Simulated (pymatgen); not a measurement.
# X-ray and neutron powder patterns of CHO₂

CHO₂ in the monoclinic space group P2₁/c, with a = 5.327 Å, b = 6.013 Å, c = 5.446 Å and β = 115.8°. Both patterns were computed from this one structure by kinematic theory, for Cu Kα₁ radiation (1.5406 Å) and neutrons of 1.5402 Å (nuclear scattering alone). The axis Q = 4π sin θ/λ doesn’t depend on the wavelength, so lines of the same planes stand at the same place.

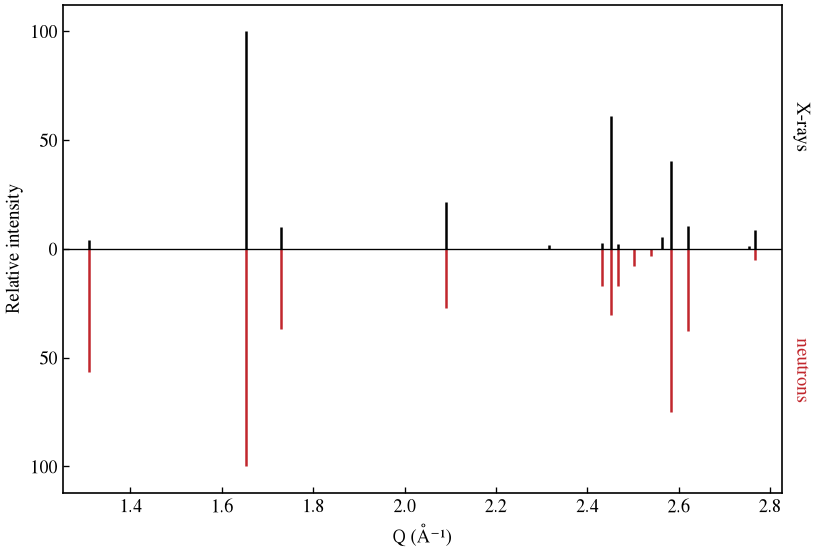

(011), at d = 3.800 Å, is the strongest line with both in the range shown. (100) goes from 4 % with X-rays to 57 % with neutrons. (021) goes from 61 % with X-rays to 30 % with neutrons. X-rays scatter from electrons, so O with 8 of them outweighs H with 1, and the atoms' scattering falls off towards high Q. Neutrons scatter from nuclei, without such a fall-off, and with scattering lengths that have nothing to do with the number of electrons: 5.8 fm for O, 6.6 fm for C and −3.7 fm for H. The negative sign of H means a phase opposite to that of the other nuclei. The X-ray pattern was computed with B factors of 0.3 to 0.4 Å², the neutron pattern with the atoms at rest. Both patterns are scaled to their strongest line in the range shown; lines under about 1 % are missing.

Run times and hardware (pymatgen, HCO2), all on 1 thread of Arm Neoverse N1, shared host:

| run | wall time |
| --- | --- |
| X-ray powder pattern | 2 s |
| neutron powder pattern | 2 s |
